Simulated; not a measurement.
# Dielectric function of PbF₂

Fluorocronite (PbF₂) in the cubic space group Fm3̄m; a = 5.927 Å. The response was computed with PBEsol, for independent particles, on a mesh of 10 × 10 × 10 k-points with the bands interpolated in between, with Gaussian lines of 0.17 eV full width.

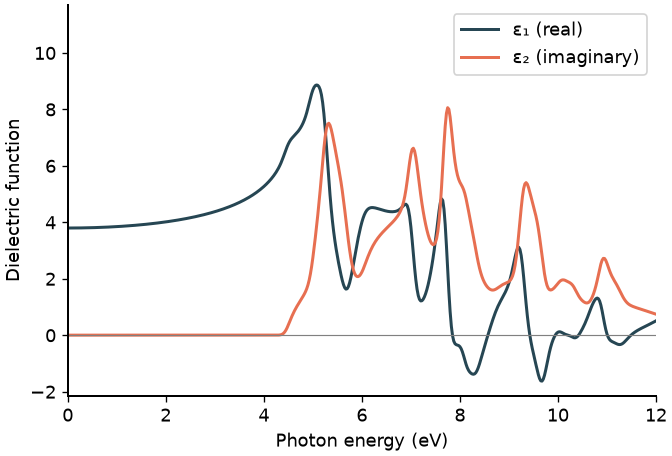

**What refractive index does the plot give for light well below the gap?** √3.79 = 1.95.

**At which photon energy is ε₂ largest?** At 7.8 eV.

No excitons are included, and in a crystal with so wide a gap they dominate the measured onset. Local fields are left out too. Since PBEsol tends to underestimate gaps, a measured spectrum probably starts at higher energy, and what the run absorbs below the true gap is an error of the functional. Spin–orbit coupling, sizeable for Pb, isn't included.

Cost of the run (SCF, optical response and bands, PBEsol, PbF2, 3 atoms, k-mesh 7×7×7, cutoff 420 eV, dense mesh 10×10×10): 11 s of wall time on 4 threads of Arm Neoverse N1, shared host.
